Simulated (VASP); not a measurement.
# P on the B site in a supercell of LaB6

Wanted: what P on the B site costs in LaB6 and how the lattice relaxes round it. The start is a cell from a database of measured crystal structures.

Calculated with VASP 6.6.1; r2SCAN; plane waves and PAW (La, B), in the first sound run; inputs show where later runs differ.

### Step 1. The host crystal

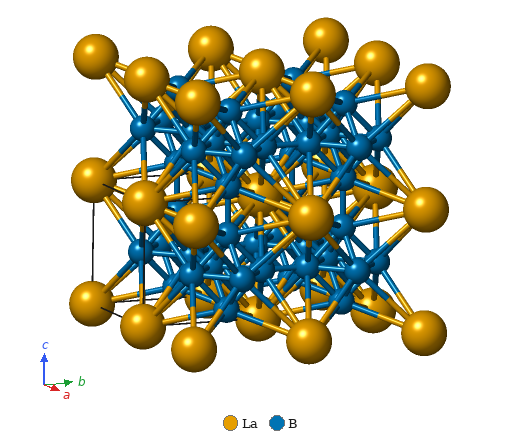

The starting structure, seen slightly off an axis (lanthanum orange, boron blue). 2×2×2 cells are drawn. Some periodic images of atoms are drawn too.

### Step 2. The host at zero pressure

First cell and atoms are relaxed at a raised cutoff, so that later runs start from this functional's own cell.

INCAR reads:

```
SYSTEM = LaB6
PREC = Accurate
ENCUT = 420
EDIFF = 1E-06
NELM = 120
ISMEAR = 0
SIGMA = 0.05
LREAL = .FALSE.
ALGO = Normal
METAGGA = R2SCAN
LASPH = .TRUE.
NBANDS = 21
LORBIT = 11
LWAVE = .FALSE.
LCHARG = .FALSE.
KPAR = 4
IBRION = 2
NSW = 40
ISIF = 3
EDIFFG = -0.02
POTIM = 0.4
```

POSCAR reads:

```
LaB6
1.0
    4.1570000000      0.0000000000      0.0000000000
    0.0000000000      4.1570000000      0.0000000000
    0.0000000000      0.0000000000      4.1570000000
La B
1 6
Direct
    0.0000000000      0.0000000000      0.0000000000
    0.5000000000      0.5000000000      0.8025000000
    0.5000000000      0.5000000000      0.1975000000
    0.5000000000      0.8025000000      0.5000000000
    0.8025000000      0.5000000000      0.5000000000
    0.5000000000      0.1975000000      0.5000000000
    0.1975000000      0.5000000000      0.5000000000
```

KPOINTS reads:

```
Automatic mesh
0
Gamma
5 5 5
0 0 0
```

Potentials, in the order of the species: La and B (PBE family, release 64).

Launch:

```console
> mpirun -np 4 vasp_std
```

What it wrote:

```text
[banner, memory and clock lines left out]
running    4 mpi-ranks, on    1 nodes
 distrk:  each k-point on    1 cores,    4 groups
 distr:  one band on    1 cores,    1 groups

 POSCAR found type information on POSCAR LaB
 POSCAR found :  2 types and       7 ions
|                                                                             |
|               ----> ADVICE to this user running VASP <----                  |
|                                                                             |
|     You enforced a specific xc type in the INCAR file but a different       |
|     [... a line on the potential file left out ...]
|     I HOPE YOU KNOW WHAT YOU ARE DOING!                                     |
|                                                                             |

 LDA part: xc-table for (None), standard interpolation
 POSCAR, INCAR and KPOINTS ok, starting setup
 FFT: planning ... GRIDC
 FFT: planning ... GRID_SOFT
 FFT: planning ... GRID
 WAVECAR not read
 entering main loop
       N       E                     dE             d eps       ncg     rms          rms(c)
DAV:   1     0.175072652449E+03    0.17507E+03   -0.10299E+04   444   0.150E+03
DAV:   2    -0.626252417519E+02   -0.23770E+03   -0.22100E+03   532   0.290E+02
DAV:   3    -0.866689176272E+02   -0.24044E+02   -0.22294E+02   658   0.133E+02
DAV:   4    -0.875569421905E+02   -0.88802E+00   -0.87697E+00   758   0.194E+01
DAV:   5    -0.875970587833E+02   -0.40117E-01   -0.40047E-01   614   0.338E+00    0.914E+00
DAV:   6    -0.783883885532E+02    0.92087E+01   -0.77220E+00   638   0.182E+01    0.508E+00
DAV:   7    -0.781780079528E+02    0.21038E+00   -0.50805E+00   715   0.132E+01    0.179E+00
DAV:   8    -0.782664800531E+02   -0.88472E-01   -0.19902E+00   763   0.129E+01    0.144E+00
DAV:   9    -0.781843814460E+02    0.82099E-01   -0.19120E-01   731   0.334E+00    0.723E-01
DAV:  10    -0.781605087865E+02    0.23873E-01   -0.20843E-01   686   0.351E+00    0.177E-01
DAV:  11    -0.781623533478E+02   -0.18446E-02   -0.10594E-02   707   0.723E-01    0.132E-01
DAV:  12    -0.781619187149E+02    0.43463E-03   -0.10662E-03   718   0.315E-01    0.649E-02
DAV:  13    -0.781617752258E+02    0.14349E-03   -0.13347E-03   715   0.270E-01    0.147E-02
DAV:  14    -0.781617869034E+02   -0.11678E-04   -0.71439E-05   734   0.610E-02    0.140E-02
DAV:  15    -0.781617957506E+02   -0.88471E-05   -0.47014E-05   611   0.374E-02    0.939E-03
DAV:  16    -0.781617979499E+02   -0.21994E-05   -0.27279E-05   752   0.362E-02    0.437E-03
DAV:  17    -0.781617985662E+02   -0.61627E-06   -0.21228E-06   583   0.789E-03
   1 F= -.78161799E+02 E0= -.78158497E+02  d E =-.781618E+02
 curvature:   0.00 expect dE= 0.000E+00 dE for cont linesearch  0.000E+00
 trial: gam= 0.00000 g(F)=  0.974E-01 g(S)=  0.283E-02 ort = 0.000E+00 (trialstep = 0.100E+01)
 search vector abs. value=  0.100E+00
 bond charge predicted
       N       E                     dE             d eps       ncg     rms          rms(c)
DAV:   1    -0.781492160855E+02    0.12582E-01   -0.59229E+00   480   0.137E+01    0.882E-01
DAV:   2    -0.781497356771E+02   -0.51959E-03   -0.26302E-01   699   0.438E+00    0.502E-01
DAV:   3    -0.781417291313E+02    0.80065E-02   -0.86847E-02   672   0.181E+00    0.141E-01
DAV:   4    -0.781405052310E+02    0.12239E-02   -0.19016E-02   705   0.112E+00    0.103E-01
DAV:   5    -0.781403292995E+02    0.17593E-03   -0.10182E-03   688   0.237E-01    0.187E-02
DAV:   6    -0.781403421172E+02   -0.12818E-04   -0.10848E-04   729   0.762E-02    0.838E-03
DAV:   7    -0.781403426595E+02   -0.54235E-06   -0.12945E-05   670   0.239E-02    0.361E-03
DAV:   8    -0.781403446146E+02   -0.19551E-05   -0.14721E-06   547   0.111E-02    0.866E-04
DAV:   9    -0.781403448672E+02   -0.25264E-06   -0.30864E-07   300   0.600E-03
   2 F= -.78140345E+02 E0= -.78139068E+02  d E =0.214537E-01
 trial-energy change:    0.021454  1 .order    0.022695   -0.100207    0.145596
 step:   0.4150(harm=  0.4077)  dis= 0.01039  next Energy=   -78.182682 (dE=-0.209E-01)
 bond charge predicted
       N       E                     dE             d eps       ncg     rms          rms(c)
DAV:   1    -0.781850916702E+02   -0.44747E-01   -0.20322E+00   470   0.802E+00    0.511E-01
DAV:   2    -0.781858289700E+02   -0.73730E-03   -0.91731E-02   694   0.255E+00    0.294E-01
DAV:   3    -0.781829280096E+02    0.29010E-02   -0.26224E-02   664   0.952E-01    0.706E-02
DAV:   4    -0.781826572146E+02    0.27080E-03   -0.50243E-03   689   0.524E-01    0.586E-02
DAV:   5    -0.781825984000E+02    0.58815E-04   -0.37430E-04   664   0.137E-01    0.797E-03
DAV:   6    -0.781826002008E+02   -0.18008E-05   -0.30423E-05   726   0.406E-02    0.460E-03
DAV:   7    -0.781825993820E+02    0.81881E-06   -0.43233E-06   621   0.135E-02
   3 F= -.78182599E+02 E0= -.78179958E+02  d E =-.208008E-01
 curvature:  -0.20 expect dE=-0.307E-07 dE for cont linesearch -0.306E-07
 trial: gam=-0.00122 g(F)=  0.143E-06 g(S)=  0.785E-08 ort = 0.123E-03 (trialstep = 0.883E+00)
 search vector abs. value=  0.666E-09
 reached required accuracy - stopping structural energy minimisation
```

Run time: 29 s. Hardware: 4 MPI ranks of Intel Xeon 6975P-C (Granite Rapids), shared host; peak memory 0.65 GiB; 1.9 min of CPU time.

The logs omit lines about the potential files and the build; timing stands in the text.

From OUTCAR (step 2):

```text
ion  position               nearest neighbor table
   1  0.000  0.000  0.000-
   2  0.500  0.500  0.803-   3 1.64   4 1.78   5 1.78   6 1.78   7 1.78
   3  0.500  0.500  0.197-   2 1.64   4 1.78   5 1.78   6 1.78   7 1.78
   4  0.500  0.803  0.500-   6 1.64   3 1.78   5 1.78   2 1.78   7 1.78
   5  0.803  0.500  0.500-   7 1.64   3 1.78   4 1.78   6 1.78   2 1.78
   6  0.500  0.197  0.500-   4 1.64   3 1.78   2 1.78   5 1.78   7 1.78
   7  0.197  0.500  0.500-   5 1.64   3 1.78   4 1.78   2 1.78   6 1.78

  LATTYP: Found a simple cubic cell.
 ALAT       =     4.1570000000

 Subroutine GETGRP returns: Found 48 space group operations
 (whereof 48 operations were pure point group operations)

The static configuration has the point symmetry O_h .

 Found     10 irreducible k-points:

   k-points           NKPTS =     10   k-points in BZ     NKDIM =     10   number of bands    NBANDS=     21

   dimension x,y,z NGX =    28 NGY =   28 NGZ =   28
   dimension x,y,z NGXF=    56 NGYF=   56 NGZF=   56

   ENCUT  =  420.0 eV  30.87 Ry    5.56 a.u.   6.95  6.95  6.95*2*pi/ulx,y,z

   NELECT =      29.0000    total number of electrons

 k-points in reciprocal lattice and weights: Automatic mesh
   0.00000000  0.00000000  0.00000000       0.008
   0.20000000  0.00000000  0.00000000       0.048
   0.40000000  0.00000000  0.00000000       0.048
   0.20000000  0.20000000  0.00000000       0.096
   0.40000000  0.20000000  0.00000000       0.192
   0.40000000  0.40000000  0.00000000       0.096
   0.20000000  0.20000000  0.20000000       0.064
   0.40000000  0.20000000  0.20000000       0.192
   0.40000000  0.40000000  0.20000000       0.192
   0.40000000  0.40000000  0.40000000       0.064

 average (electrostatic) potential at core
       1-101.5359       2 -25.2110       3 -25.2110       4 -25.2110       5 -25.2110
       6 -25.2110       7 -25.2110

 E-fermi :   8.6816

 k-point     1 :       0.0000    0.0000    0.0000
  band No.  band energies     occupation
    ...
     10       1.2382      2.00000
     11       1.2382      2.00000
     12       6.7507      2.00000
     13       6.7507      2.00000
     14       6.7507      2.00000
     15       9.0169      0.00000
     16       9.0169      0.00000
     17       9.0169      0.00000
     18      10.3894      0.00000
     19      10.3894      0.00000
    ...

 k-point     2 :       0.2000    0.0000    0.0000
  band No.  band energies     occupation
    ...
     11       3.0816      2.00000
     12       5.8824      2.00000
     13       5.8824      2.00000
     14       6.8771      2.00000
     15       7.6537      2.00000
     16       9.9657      0.00000
     17       9.9657      0.00000
     18      10.5249      0.00000
     19      10.9124      0.00000
     20      10.9758      0.00000
    ...

 k-point     3 :       0.4000    0.0000    0.0000
  band No.  band energies     occupation
    ...
     11       5.0009      2.00000
     12       5.1209      2.00000
     13       5.1209      2.00000
     14       6.4025      2.00000
     15       7.1096      2.00000
     16      10.4118      0.00000
     17      10.4118      0.00000
     18      10.4994      0.00000
     19      11.0178      0.00000
     20      11.0178      0.00000
    ...

  Total       -0.0006889     -0.0006889     -0.0006889      0.0000000     -0.0000000      0.0000000
  in kB       -0.0154084     -0.0154084     -0.0154084      0.0000000     -0.0000000      0.0000000
  external PRESSURE =      -0.0154084 kB  Pullay stress =       0.0000000 kB

  energy-cutoff  :      420.00
  volume of cell :       71.63
      direct lattice vectors                 reciprocal lattice vectors
     4.153063199  0.000000000  0.000000000     0.240786126 -0.000000000 -0.000000000
     0.000000000  4.153063199 -0.000000000    -0.000000000  0.240786126 -0.000000000
     0.000000000  0.000000000  4.153063199    -0.000000000  0.000000000  0.240786126

 POSITION                                       TOTAL-FORCE (eV/Angst)
 -----------------------------------------------------------------------------------
      0.00000      0.00000      0.00000        -0.000000     -0.000000     -0.000000
      2.07653      2.07653      3.32249        -0.000000     -0.000000     -0.000785
      2.07653      2.07653      0.83057         0.000000      0.000000      0.000785
      2.07653      3.32249      2.07653        -0.000000     -0.000785      0.000000
      3.32249      2.07653      2.07653        -0.000785     -0.000000     -0.000000
      2.07653      0.83057      2.07653         0.000000      0.000785     -0.000000
      0.83057      2.07653      2.07653         0.000785      0.000000      0.000000
 -----------------------------------------------------------------------------------
    total drift:                               -0.000000     -0.000000     -0.000000

  FREE ENERGIE OF THE ION-ELECTRON SYSTEM (eV)
  ---------------------------------------------------
  free  energy   TOTEN  =       -78.1825993820 eV

  energy  without entropy=      -78.1773163397  energy(sigma->0) =      -78.17995786

 reached required accuracy - stopping structural energy minimisation

 total charge
# of ion       s       p       d       f       tot
--------------------------------------------------
    1        1.969   5.690   0.618   0.208   8.485
    2        0.709   1.362   0.000   0.000   2.070
    3        0.709   1.362   0.000   0.000   2.070
    4        0.709   1.362   0.000   0.000   2.070
    5        0.709   1.362   0.000   0.000   2.070
    6        0.709   1.362   0.000   0.000   2.070
    7        0.709   1.362   0.000   0.000   2.070
--------------------------------------------------
tot          6.220  13.860   0.618   0.208  20.907

[... 3 further parts left out ...]
```

CONTCAR:

```
LaB6
   1.00000000000000
     4.1530631985780664    0.0000000000000000    0.0000000000000000
     0.0000000000000000    4.1530631985780664   -0.0000000000000000
     0.0000000000000000    0.0000000000000000    4.1530631985780664
  La              B
     1     6
Direct
     0.0000000000000000    0.0000000000000000    0.0000000000000000
     0.5000000000000000    0.5000000000000000    0.8000094315171656
     0.5000000000000000    0.5000000000000000    0.1999905684828344
     0.5000000000000000    0.8000094315171656    0.5000000000000000
     0.8000094315171656    0.5000000000000000    0.5000000000000000
     0.5000000000000000    0.1999905684828344    0.5000000000000000
     0.1999905684828344    0.5000000000000000    0.5000000000000000
```

This run has no spin polarisation. Its electron count is odd, so without a moment it is a metal by construction. The k-mesh is coarse for a metal. The PAW data sets were made with PBE, which is usual practice but a small mismatch for other functionals. The run keeps the 48 symmetry operations of its start, so it cannot find a distortion of lower symmetry.

Step by step:

```
step  energy less that of the first step (eV)  largest force (eV/Å)  pressure (GPa)  volume (Å³)
   1                                   0.0000                0.6485           -0.92        71.84
   2                                   0.0215                0.9356            1.68        71.35
   3                                  -0.0208                0.0008            0.00        71.63
```

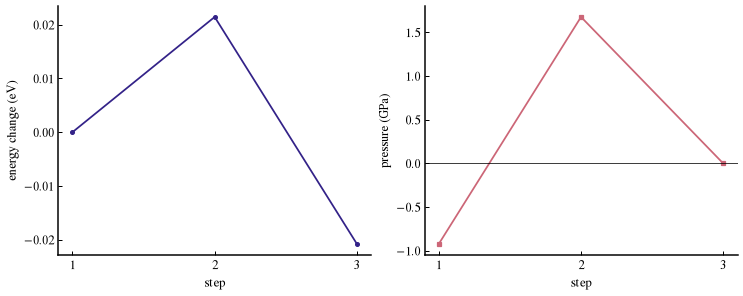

Energy and pressure along the relaxation.

```
conventional cell, symmetrised  before  after  change
                         a (Å)   4.157  4.153  -0.1 %
                         b (Å)   4.157  4.153  -0.1 %
                         c (Å)   4.157  4.153  -0.1 %
              volume (Å³/atom)   10.26  10.23  -0.3 %
```

The atoms that moved most (Å, as changes of fractional coordinates times the final cell):

```
atom      dx      dy      dz  length
  B3   0.000   0.000   0.010   0.010
  B6   0.000   0.010   0.000   0.010
  B7   0.010   0.000   0.000   0.010
  B2   0.000   0.000  -0.010   0.010
  B5  -0.010   0.000   0.000   0.010
  B4   0.000  -0.010   0.000   0.010
```

The relaxed structure:

```
La B
1.0
     4.15306    0.00000    0.00000
     0.00000    4.15306    0.00000
     0.00000    0.00000    4.15306
La B
1 6
Direct
  0.00000 0.00000 0.00000
  0.50000 0.50000 0.80001
  0.50000 0.50000 0.19999
  0.50000 0.80001 0.50000
  0.80001 0.50000 0.50000
  0.50000 0.19999 0.50000
  0.19999 0.50000 0.50000
```

This step gave:

| Quantity | Value |
| --- | --- |
| electronic cycles | 33 |
| electrons | 29 |
| free energy (TOTEN) | -78.1826 eV |
| energy at zero smearing | -78.1800 eV |
| Fermi energy | 8.682 eV |
| metallic | yes |

The run ended after 3 ionic steps, 0.021 eV below its first step, once forces and stress met EDIFFG = -0.02.

(Part 1 of 4 ends here.)

[Lines on the potential files, build, host, timing and source positions are cut from VASP's logs without a mark.]

[Logs are printed without paths, hosts, clocks, repeated set-up lines and the standing remarks that a program may print on its own settings, such as how far it seeks lower states.]

[Hosts, paths, dates, database ids (printed as entryN), source tags and the programs' standing remarks are cut or masked in the printed files.]

[Runs that stopped without an error message from VASP are left out.]

[In band tables of VASP the shares of atoms and orbitals are scaled to a sum of 1 inside the atoms' spheres.]
